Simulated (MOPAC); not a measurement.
**C6H14O2 (1,2-diethoxyethane) at AM1**

We compute a structure relaxation of C6H14O2 (1,2-diethoxyethane). 

The results are computed with MOPAC 23.2.5.

16 further runs of the same task are left out: 5 that didn't finish, 11 set aside as unsound or not needed.

**Measured values to compare with.**

CRC Handbook of Chemistry and Physics quotes, for the gas at 298.15 K: heat of formation -97.5 kcal/mol.

The runs below are set against these values where they give the same quantity.

## 1. The system as given

The species is C6H14O2 (22 atoms), meant as a singlet with charge 0. As SMILES, `CCOCCOCC`. All atoms were displaced at random from a relaxed shape. The run starts from this shape.

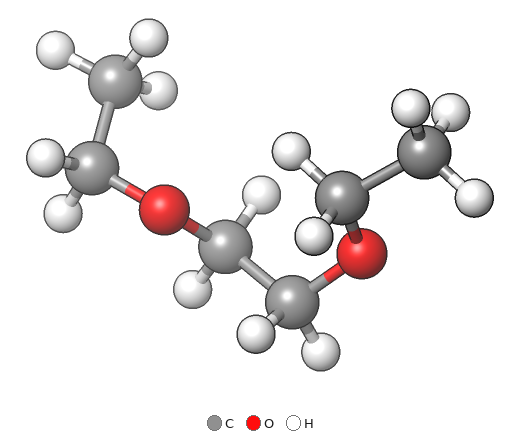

The structure, seen from a chosen angle (carbon grey, oxygen red, hydrogen white).

## 2. A structure relaxation at AM1

c6h14o2.mop

```
AM1 PRECISE DISP GNORM=0.02 GRADIENTS CYCLES=300 EF THREADS=1 AUX(PRECISION=6)
AM1 optimise
CCOCCOCC
C      0.806673 1    -1.409057 1    -2.470304 1
C      0.174284 1    -0.020843 1    -2.506006 1
O     -0.146924 1     0.490484 1    -1.223027 1
C     -1.221813 1    -0.102692 1    -0.581918 1
C     -1.606232 1     0.677879 1     0.685531 1
O     -0.865473 1     0.318284 1     1.809669 1
C      0.479026 1     0.723270 1     1.816761 1
C      1.118879 1     0.278835 1     3.100701 1
H      1.152118 1    -1.646747 1    -3.460780 1
H      1.684851 1    -1.406707 1    -1.796648 1
H      0.123983 1    -2.160971 1    -2.111938 1
H     -0.742816 1    -0.039791 1    -3.116103 1
H      0.856235 1     0.703294 1    -2.925547 1
H     -2.108810 1    -0.146369 1    -1.258574 1
H     -0.969422 1    -1.142169 1    -0.286771 1
H     -2.643401 1     0.512869 1     0.940242 1
H     -1.451649 1     1.754055 1     0.460916 1
H      0.985890 1     0.301305 1     0.939194 1
H      0.543960 1     1.827967 1     1.718740 1
H      0.613085 1     0.683885 1     3.962393 1
H      2.163664 1     0.575469 1     3.133899 1
H      1.088419 1    -0.813241 1     3.180181 1
```

Run with:

```sh
$ mopac c6h14o2.mop
```

c6h14o2.out:

```text
MOPAC v23.2.5
AM1 CALCULATION RESULTS

 *  AM1        - The AM1 Hamiltonian to be used
 *  PRECISE    - TIGHTER CRITERIA TO BE USED
 *  EF         - USE EF ROUTINE FOR MINIMUM SEARCH
 *  THREADS=1  - MULTI-THREADING NOT USED
 *  CYCLES=    - DO A MAXIMUM OF 300 STEPS
 *  GNORM      - EXIT WHEN GRADIENT NORM DROPS BELOW 0.020
 *  AUX        - OUTPUT AUXILIARY INFORMATION
 *  GRADIENTS  - ALL GRADIENTS TO BE PRINTED
 *  DISP       - PRINT DISPERSION AND HYDROGEN BOND ENERGIES
AM1 PRECISE DISP GNORM=0.02 GRADIENTS CYCLES=300 EF THREADS=1 AUX(PRECISION=6)
 AM1 optimise
 CCOCCOCC
   ATOM   CHEMICAL          X               Y               Z
  NUMBER   SYMBOL      (ANGSTROMS)     (ANGSTROMS)     (ANGSTROMS)

     1       C          0.80667300  *  -1.40905700  *  -2.47030400  *
     2       C          0.17428400  *  -0.02084300  *  -2.50600600  *
     3       O         -0.14692400  *   0.49048400  *  -1.22302700  *
     4       C         -1.22181300  *  -0.10269200  *  -0.58191800  *
     5       C         -1.60623200  *   0.67787900  *   0.68553100  *
     6       O         -0.86547300  *   0.31828400  *   1.80966900  *
[... 14 lines of this table left out ...]
    21       H          2.16366400  *   0.57546900  *   3.13389900  *
    22       H          1.08841900  *  -0.81324100  *   3.18018100  *

          CARTESIAN COORDINATES

    NO.       ATOM           X           Y           Z

     1         C          0.8067     -1.4091     -2.4703
     2         C          0.1743     -0.0208     -2.5060
     3         O         -0.1469      0.4905     -1.2230
     4         C         -1.2218     -0.1027     -0.5819
     5         C         -1.6062      0.6779      0.6855
     6         O         -0.8655      0.3183      1.8097
[... 14 lines of this table left out ...]
    21         H          2.1637      0.5755      3.1339
    22         H          1.0884     -0.8132      3.1802

           Empirical Formula: C6 H14 O2  =    22 atoms

      MOLECULAR POINT GROUP   :   C1

      RHF CALCULATION, NO. OF DOUBLY OCCUPIED LEVELS = 25

          Geometry optimization using EF

          DIAGONAL MATRIX USED AS START HESSIAN

 CYCLE:     1 TIME:   0.008 TIME LEFT:  2.00D  GRAD.:   152.427 HEAT: -104.0667
 CYCLE:     2 TIME:   0.008 TIME LEFT:  2.00D  GRAD.:    67.149 HEAT: -110.2487
 CYCLE:     3 TIME:   0.008 TIME LEFT:  2.00D  GRAD.:    30.151 HEAT: -111.7566
 CYCLE:     4 TIME:   0.008 TIME LEFT:  2.00D  GRAD.:    34.697 HEAT: -111.8280
 CYCLE:     5 TIME:   0.004 TIME LEFT:  2.00D  GRAD.:    22.727 HEAT: -112.0682
 CYCLE:     6 TIME:   0.008 TIME LEFT:  2.00D  GRAD.:    14.923 HEAT: -112.1796
 CYCLE:     7 TIME:   0.004 TIME LEFT:  2.00D  GRAD.:     7.148 HEAT: -112.2353
 CYCLE:     8 TIME:   0.004 TIME LEFT:  2.00D  GRAD.:    10.679 HEAT: -112.2434
 CYCLE:     9 TIME:   0.008 TIME LEFT:  2.00D  GRAD.:    11.666 HEAT: -112.2574
 CYCLE:    10 TIME:   0.004 TIME LEFT:  2.00D  GRAD.:    10.851 HEAT: -112.2783
[... 169 lines of further cycles ...]
 CYCLE:   180 TIME:   0.004 TIME LEFT:  2.00D  GRAD.:     0.061 HEAT: -112.4968
 CYCLE:   181 TIME:   0.004 TIME LEFT:  2.00D  GRAD.:     0.076 HEAT: -112.4968
 CYCLE:   182 TIME:   0.004 TIME LEFT:  2.00D  GRAD.:     0.070 HEAT: -112.4968
 CYCLE:   183 TIME:   0.004 TIME LEFT:  2.00D  GRAD.:     0.074 HEAT: -112.4968
 CYCLE:   184 TIME:   0.004 TIME LEFT:  2.00D  GRAD.:     0.062 HEAT: -112.4968
 CYCLE:   185 TIME:   0.008 TIME LEFT:  2.00D  GRAD.:     0.032 HEAT: -112.4968
 CYCLE:   186 TIME:   0.004 TIME LEFT:  2.00D  GRAD.:     0.020 HEAT: -112.4968
 CYCLE:   187 TIME:   0.004 TIME LEFT:  2.00D  GRAD.:     0.022 HEAT: -112.4968
 CYCLE:   188 TIME:   0.004 TIME LEFT:  2.00D  GRAD.:     0.022 HEAT: -112.4968
 CYCLE:   189 TIME:   0.004 TIME LEFT:  2.00D  GRAD.:     0.014 HEAT: -112.4968

     GRADIENT =  0.01419 IS LESS THAN CUTOFF =  0.02000

 -------------------------------------------------------------------------------
 AM1 PRECISE DISP GNORM=0.02 GRADIENTS CYCLES=300 EF THREADS=1 AUX(PRECISION=6)
 AM1 optimise
 CCOCCOCC

     GEOMETRY OPTIMISED USING EIGENVECTOR FOLLOWING (EF).
     SCF FIELD WAS ACHIEVED

                              AM1 CALCULATION

          FINAL HEAT OF FORMATION =       -112.49678 KCAL/MOL =    -470.68655 KJ/MOL

          TOTAL ENERGY            =     -36961.01926 KCAL/MOL = ELECTRONIC ENERGY + CORE-CORE REPULSION
          ENERGY OF ATOMS         =      36848.52248 KCAL/MOL
                              SUM =       -112.49678 KCAL/MOL
          DISPERSION ENERGY       =          0.00000 KCAL/MOL
                              SUM =       -112.49678 KCAL/MOL = FINAL HEAT OF FORMATION

          TOTAL ENERGY            =      -1602.78149 EV
          ELECTRONIC ENERGY       =      -7302.42901 EV
          CORE-CORE REPULSION     =       5699.64751 EV
          COSMO AREA              =        172.96 SQUARE ANGSTROMS
          COSMO VOLUME            =        169.03 CUBIC ANGSTROMS

          GRADIENT NORM           =          0.01419          =       0.00303 PER ATOM
          IONIZATION POTENTIAL    =         10.296816 EV
          HOMO LUMO ENERGIES (EV) =        -10.297  2.875
          NO. OF FILLED LEVELS    =         25
          MOLECULAR WEIGHT        =        118.1754         POINT GROUP:  C1

          MOLECULAR DIMENSIONS (Angstroms)

            Atom       Atom       Distance
            H    20    H     9     7.38755
            H    21    H    16     5.14618
            H    22    H    13     3.15252

          SCF CALCULATIONS        =        198

          WALL-CLOCK TIME         =      0.879 SECONDS
          COMPUTATION TIME        =      0.708 SECONDS

       FINAL  POINT  AND  DERIVATIVES

   PARAMETER     ATOM    TYPE            VALUE        GRADIENT
      1          1  C    CARTESIAN X     0.925214     -0.000104  KCAL/ANGSTROM
      2          1  C    CARTESIAN Y    -1.335918     -0.003722  KCAL/ANGSTROM
      3          1  C    CARTESIAN Z    -2.211100     -0.001425  KCAL/ANGSTROM
      4          2  C    CARTESIAN X     0.133540     -0.001812  KCAL/ANGSTROM
      5          2  C    CARTESIAN Y    -0.077812      0.003127  KCAL/ANGSTROM
      6          2  C    CARTESIAN Z    -2.482254      0.000901  KCAL/ANGSTROM
      7          3  O    CARTESIAN X    -0.257346      0.000212  KCAL/ANGSTROM
      8          3  O    CARTESIAN Y     0.581863     -0.005906  KCAL/ANGSTROM
      9          3  O    CARTESIAN Z    -1.284320     -0.000299  KCAL/ANGSTROM
     10          4  C    CARTESIAN X    -1.304700      0.001008  KCAL/ANGSTROM
     11          4  C    CARTESIAN Y    -0.082261      0.002910  KCAL/ANGSTROM
     12          4  C    CARTESIAN Z    -0.581201     -0.001327  KCAL/ANGSTROM
     13          5  C    CARTESIAN X    -1.617373     -0.001200  KCAL/ANGSTROM
     14          5  C    CARTESIAN Y     0.760826      0.002929  KCAL/ANGSTROM
     15          5  C    CARTESIAN Z     0.651771      0.000050  KCAL/ANGSTROM
     16          6  O    CARTESIAN X    -0.876995      0.002190  KCAL/ANGSTROM
     17          6  O    CARTESIAN Y     0.334627     -0.001627  KCAL/ANGSTROM
     18          6  O    CARTESIAN Z     1.783956      0.002190  KCAL/ANGSTROM
     19          7  C    CARTESIAN X     0.493239      0.001960  KCAL/ANGSTROM
     20          7  C    CARTESIAN Y     0.740176      0.000084  KCAL/ANGSTROM
     21          7  C    CARTESIAN Z     1.748474      0.000739  KCAL/ANGSTROM
     22          8  C    CARTESIAN X     1.168544     -0.000313  KCAL/ANGSTROM
     23          8  C    CARTESIAN Y     0.106992      0.000990  KCAL/ANGSTROM
     24          8  C    CARTESIAN Z     2.942159      0.002185  KCAL/ANGSTROM
     25          9  H    CARTESIAN X     1.414963     -0.002825  KCAL/ANGSTROM
     26          9  H    CARTESIAN Y    -1.683131      0.000055  KCAL/ANGSTROM
     27          9  H    CARTESIAN Z    -3.151767      0.001622  KCAL/ANGSTROM
     28         10  H    CARTESIAN X     1.711993      0.001962  KCAL/ANGSTROM
     29         10  H    CARTESIAN Y    -1.138793     -0.001158  KCAL/ANGSTROM
     30         10  H    CARTESIAN Z    -1.443545     -0.001141  KCAL/ANGSTROM
     31         11  H    CARTESIAN X     0.263247      0.002155  KCAL/ANGSTROM
     32         11  H    CARTESIAN Y    -2.151320      0.001417  KCAL/ANGSTROM
     33         11  H    CARTESIAN Z    -1.833112     -0.000333  KCAL/ANGSTROM
     34         12  H    CARTESIAN X    -0.767640     -0.002747  KCAL/ANGSTROM
     35         12  H    CARTESIAN Y    -0.301943      0.000956  KCAL/ANGSTROM
     36         12  H    CARTESIAN Z    -3.112752      0.000075  KCAL/ANGSTROM
     37         13  H    CARTESIAN X     0.770714      0.000409  KCAL/ANGSTROM
     38         13  H    CARTESIAN Y     0.688831      0.001128  KCAL/ANGSTROM
     39         13  H    CARTESIAN Z    -3.002819     -0.000986  KCAL/ANGSTROM
     40         14  H    CARTESIAN X    -2.209262      0.000607  KCAL/ANGSTROM
     41         14  H    CARTESIAN Y    -0.156476     -0.001009  KCAL/ANGSTROM
     42         14  H    CARTESIAN Z    -1.241135      0.000999  KCAL/ANGSTROM
     43         15  H    CARTESIAN X    -0.972165      0.001616  KCAL/ANGSTROM
     44         15  H    CARTESIAN Y    -1.110687     -0.000783  KCAL/ANGSTROM
     45         15  H    CARTESIAN Z    -0.282134     -0.000615  KCAL/ANGSTROM
     46         16  H    CARTESIAN X    -2.687049      0.000328  KCAL/ANGSTROM
     47         16  H    CARTESIAN Y     0.599873      0.000042  KCAL/ANGSTROM
     48         16  H    CARTESIAN Z     0.954320     -0.000895  KCAL/ANGSTROM
     49         17  H    CARTESIAN X    -1.432163      0.000106  KCAL/ANGSTROM
     50         17  H    CARTESIAN Y     1.846384      0.000430  KCAL/ANGSTROM
     51         17  H    CARTESIAN Z     0.439603     -0.001125  KCAL/ANGSTROM
     52         18  H    CARTESIAN X     0.959116      0.000585  KCAL/ANGSTROM
     53         18  H    CARTESIAN Y     0.401340     -0.000316  KCAL/ANGSTROM
     54         18  H    CARTESIAN Z     0.783898     -0.000481  KCAL/ANGSTROM
     55         19  H    CARTESIAN X     0.543518      0.000349  KCAL/ANGSTROM
     56         19  H    CARTESIAN Y     1.860769      0.000233  KCAL/ANGSTROM
     57         19  H    CARTESIAN Z     1.801749     -0.000503  KCAL/ANGSTROM
     58         20  H    CARTESIAN X     0.671726      0.001340  KCAL/ANGSTROM
     59         20  H    CARTESIAN Y     0.429624      0.000760  KCAL/ANGSTROM
     60         20  H    CARTESIAN Z     3.888099     -0.001310  KCAL/ANGSTROM
     61         21  H    CARTESIAN X     2.239964     -0.006292  KCAL/ANGSTROM
     62         21  H    CARTESIAN Y     0.417022     -0.000994  KCAL/ANGSTROM
     63         21  H    CARTESIAN Z     2.967122     -0.000185  KCAL/ANGSTROM
     64         22  H    CARTESIAN X     1.110518      0.000466  KCAL/ANGSTROM
     65         22  H    CARTESIAN Y    -1.005668      0.000455  KCAL/ANGSTROM
     66         22  H    CARTESIAN Z     2.878642      0.001864  KCAL/ANGSTROM

   ATOM   CHEMICAL          X               Y               Z
  NUMBER   SYMBOL      (ANGSTROMS)     (ANGSTROMS)     (ANGSTROMS)

     1       C          0.92521415  *  -1.33591849  *  -2.21109964  *
     2       C          0.13353966  *  -0.07781165  *  -2.48225351  *
     3       O         -0.25734638  *   0.58186300  *  -1.28432045  *
     4       C         -1.30470040  *  -0.08226092  *  -0.58120117  *
     5       C         -1.61737276  *   0.76082611  *   0.65177051  *
     6       O         -0.87699488  *   0.33462728  *   1.78395618  *
[... 14 lines of this table left out ...]
    21       H          2.23996427  *   0.41702188  *   2.96712204  *
    22       H          1.11051823  *  -1.00566753  *   2.87864249  *

                             CARTESIAN COORDINATES

   1    C        0.925214154    -1.335918487    -2.211099635
   2    C        0.133539656    -0.077811652    -2.482253509
   3    O       -0.257346383     0.581863003    -1.284320446
   4    C       -1.304700396    -0.082260919    -0.581201169
   5    C       -1.617372765     0.760826108     0.651770513
   6    O       -0.876994884     0.334627283     1.783956183
[... 14 lines of this table left out ...]
  21    H        2.239964274     0.417021882     2.967122041
  22    H        1.110518231    -1.005667532     2.878642491

           Empirical Formula: C6 H14 O2  =    22 atoms

      MOLECULAR POINT GROUP   :   C1

                  EIGENVALUES
 -39.66196 -38.16537 -32.66064 -31.61968 -29.42458 -24.26647 -23.12029 -22.72478
 -17.93006 -17.33384 -17.03411 -16.09812 -15.54855 -15.22273 -14.29467 -13.55258
 -13.31175 -13.04011 -12.85561 -12.40180 -11.99655 -11.87768 -11.58612 -10.65482
 -10.29682   2.87491   3.12034   3.73210   3.92161   4.08063   4.10803   4.14289
   4.23652   4.26222   4.41943   4.50477   4.54526   4.63757   4.72151   4.76368
   4.90663   4.97517   5.07710   5.17764   6.19933   6.42705

              NET ATOMIC CHARGES AND DIPOLE CONTRIBUTIONS

  ATOM NO.   TYPE          CHARGE      No. of ELECS.   s-Pop       p-Pop
    1          C          -0.248008        4.2480     1.23048     3.01753
    2          C          -0.022300        4.0223     1.23095     2.79135
    3          O          -0.286584        6.2866     1.88050     4.40608
    4          C          -0.059884        4.0599     1.24310     2.81678
    5          C          -0.021331        4.0213     1.23394     2.78739
    6          O          -0.282389        6.2824     1.88050     4.40189
[... 14 lines of this table left out ...]
   21          H           0.077801        0.9222     0.92220
   22          H           0.082869        0.9171     0.91713
 DIPOLE           X         Y         Z       TOTAL
 POINT-CHG.     0.199    -0.342    -1.056     1.127
 HYBRID        -0.009    -0.189    -0.429     0.469
 SUM            0.190    -0.531    -1.485     1.588

          ATOMIC ORBITAL ELECTRON POPULATIONS

     Atom    s        px        py        pz
    1  C   1.23048   1.01170   0.98060   1.02523
    2  C   1.23095   0.97805   0.94598   0.86732
    3  O   1.88050   1.54293   1.49197   1.37119
    4  C   1.24310   0.90473   0.97247   0.93958
    5  C   1.23394   0.95557   0.97902   0.85280
    6  O   1.88050   1.21724   1.77744   1.40722
    7  C   1.23388   0.82620   0.98043   0.98636
    8  C   1.22479   0.99364   1.01549   0.98075
    9  H   0.91807
   10  H   0.91118
   11  H   0.92359
   12  H   0.93263
   13  H   0.89789
   14  H   0.92992
   15  H   0.91494
   16  H   0.89399
   17  H   0.91061
   18  H   0.91639
   19  H   0.93426
   20  H   0.91516
   21  H   0.92220
   22  H   0.91713

 *                    *
 * JOB ENDED NORMALLY *
 *                    *

 TOTAL JOB TIME:             0.88 SECONDS

 == MOPAC DONE ==
```

Wall time 0.9 s (1 thread of AMD EPYC 9R14 (Zen 4), shared host).

Steps, from the record of the run:

| step | energy from the first frame kept (eV) | largest force (eV/Å) |
| --- | --- | --- |
| 0 | 0.0000 | 2.3337 |
| 8 | -0.3552 | 0.2250 |
| 16 | -0.3598 | 0.1337 |
| 24 | -0.3609 | 0.0205 |
| 32 | -0.3623 | 0.0176 |
| 40 | -0.3630 | 0.0254 |
| 48 | -0.3639 | 0.0168 |
| 56 | -0.3642 | 0.0055 |
| 64 | -0.3645 | 0.0065 |
| 72 | -0.3646 | 0.0069 |
| 80 | -0.3648 | 0.0135 |
| 88 | -0.3650 | 0.0020 |
| 96 | -0.3651 | 0.0104 |
| 104 | -0.3652 | 0.0062 |
| 112 | -0.3653 | 0.0092 |
| 120 | -0.3654 | 0.0049 |
| 128 | -0.3654 | 0.0015 |
| 136 | -0.3654 | 0.0006 |
| 144 | -0.3654 | 0.0005 |
| 152 | -0.3654 | 0.0013 |
| 160 | -0.3655 | 0.0006 |
| 168 | -0.3655 | 0.0035 |
| 176 | -0.3655 | 0.0227 |
| 184 | -0.3656 | 0.0006 |
| 188 | -0.3656 | 0.0003 |

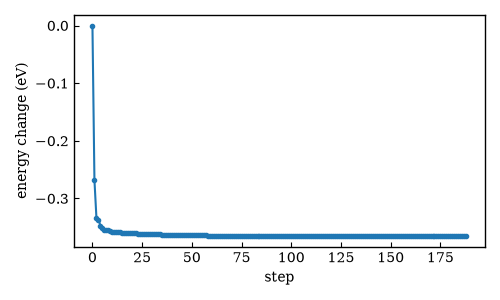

Energy along the run.

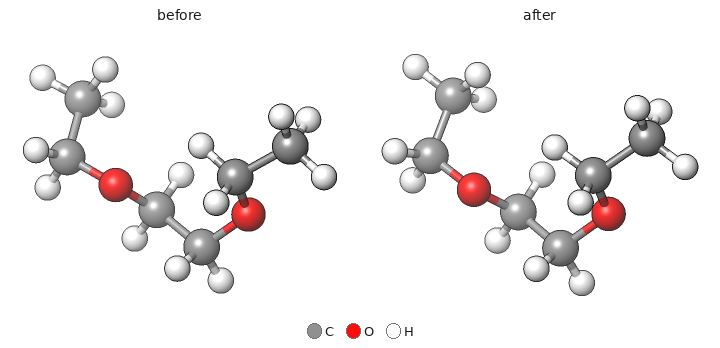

Before and after, at one scale.

After the run. Some bond lengths: C1–C2 1.511 Å, C2–O3 1.422 Å, O3–C4 1.426 Å, C4–C5 1.526 Å, C5–O6 1.418 Å, O6–C7 1.429 Å, C7–C8 1.511 Å, C1–H9 1.116 Å, C1–H10 1.117 Å, C1–H11 1.116 Å, C2–H12 1.122 Å, C2–H13 1.125 Å, C4–H14 1.122 Å, C4–H15 1.121 Å, C5–H16 1.123 Å, C5–H17 1.121 Å. Some angles: C1–C2–O3 112.3°, C2–O3–C4 113.7°, O3–C4–C5 107.0°, C4–C5–O6 111.8°, C5–O6–C7 113.3°, O6–C7–C8 106.9°, C1–C2–H12 110.8°, C1–C2–H13 110.7°, O3–C2–H12 110.2°, O3–C2–H13 103.3°.

## 3. Results

Level: AM1.

| quantity | value |
| --- | --- |
| total energy at the end | -58.90113 Eh |
| dipole moment | 1.59 D |
| HOMO energy | -10.30 eV |
| LUMO energy | 2.88 eV |
| HOMO–LUMO gap | 13.17 eV |
| heat of formation | -112.5 kcal/mol |

What this shows: At the final geometry: Some bond lengths: C1–C2 1.511 Å, C2–O3 1.422 Å, O3–C4 1.426 Å, C4–C5 1.526 Å, C5–O6 1.418 Å, O6–C7 1.429 Å, C7–C8 1.511 Å, C1–H9 1.116 Å, C1–H10 1.117 Å, C1–H11 1.116 Å, C2–H12 1.122 Å, C2–H13 1.125 Å, C4–H14 1.122 Å, C4–H15 1.121 Å, C5–H16 1.123 Å, C5–H17 1.121 Å. Some angles: C1–C2–O3 112.3°, C2–O3–C4 113.7°, O3–C4–C5 107.0°, C4–C5–O6 111.8°, C5–O6–C7 113.3°, O6–C7–C8 106.9°, C1–C2–H12 110.8°, C1–C2–H13 110.7°, O3–C2–H12 110.2°, O3–C2–H13 103.3°. The optimisation took 188 steps and changed the energy by -0.366 eV. The measured heat of formation at 298 K is -97.5 kcal/mol (CRC Handbook of Chemistry and Physics); the method is off by -15.0 kcal/mol.
